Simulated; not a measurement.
# Infrared lines of BaS

BaS in the cubic space group Fm3̄m, with a = 6.272 Å. The modes were computed with LDA by linear response (a plane-wave cutoff of 420 eV and 8 × 8 × 8 k-points), at the computed lattice constants. Each line is drawn with a width of 4 cm⁻¹, chosen for the plot; the lines are those of transverse modes, and the longitudinal ones of polar modes lie higher.

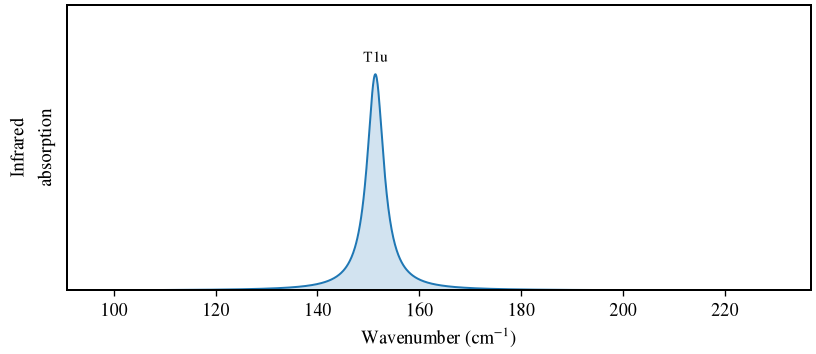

With two atoms in the primitive cell there are 3 optical modes. The two transverse ones lie at 151.4 cm⁻¹; the longitudinal one is lifted by its electric field. The vibrations raise the dielectric constant from 5.13 (electrons alone) to 14.40. By the Lyddane–Sachs–Teller relation the longitudinal partner of the single infrared mode then lies at 254 cm⁻¹.

Cost of the run (DFPT phonons, LDA, BaS, 2 atoms, k-mesh 8×8×8, cutoff 420 eV): 80 s of wall time on 4 threads of Intel Xeon at 2.50GHz (Skylake/Cascade Lake), shared host.
